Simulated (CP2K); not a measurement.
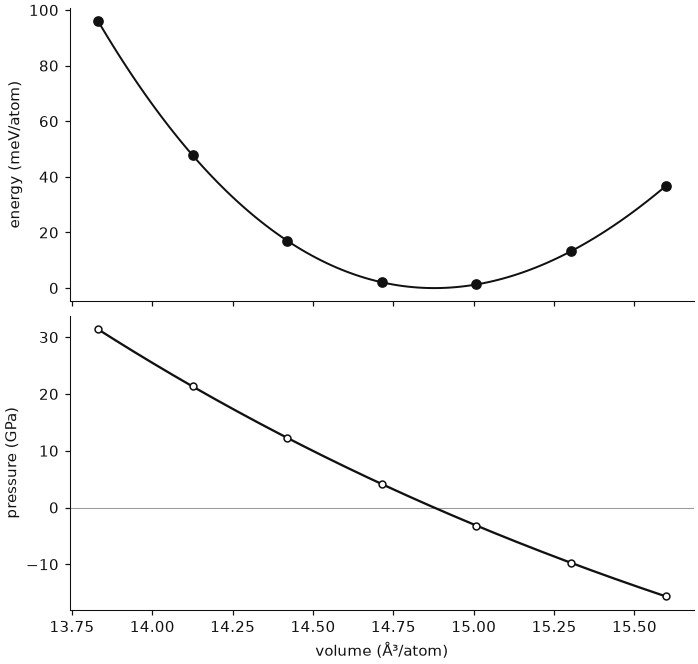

The figure shows the energy and pressure against volume for Re, space group P6_3/mmc (No. 194).

Cell as given: a = 2.761 Å, b = 2.761 Å, c = 4.458 Å, α = 90.00°, β = 90.00°, γ = 120.00°; 2 atoms.

Calculation (CP2K 2026.2): DFT in Gaussian orbitals with a plane-wave density, no spin polarisation; energies at scaled volumes of the given cell, shape and fractions fixed, counted from the fit's minimum, third-order Birch-Murnaghan fit. Level: PBE.

- k mesh: 11×11×6
- occupations: Fermi–Dirac
- smearing width: 0.05 eV
- potentials: GTH PBE with UZH TZVP basis
- density cutoff: 6123 eV
- program settings: ngrids 4, basis sets Re TZVP-MOLOPT-PBE-GTH-q15, cutoff ry 450 Ry, rel cutoff ry 60 Ry

Q: Give the fitted equation-of-state parameters.

A: A third-order Birch–Murnaghan fit gives V0 = 14.88 Å³/atom, B0 = 367 GPa and B′ = 4.4.

Q: Read off the course of the pressure.

A: It falls from 31.39 GPa at volume 13.83 Å³/atom to −15.64 GPa at 15.60 Å³/atom, and changes sign near 14.88 Å³/atom.

Caveats: shape and atomic fractions are frozen while scaling, which makes layered, chain and framework solids too stiff.

The PBE equation of state behind this (2 atoms in its input) took 14 min of wall time on one thread of Arm Neoverse V1. The host was shared with other jobs, which can slow a run.
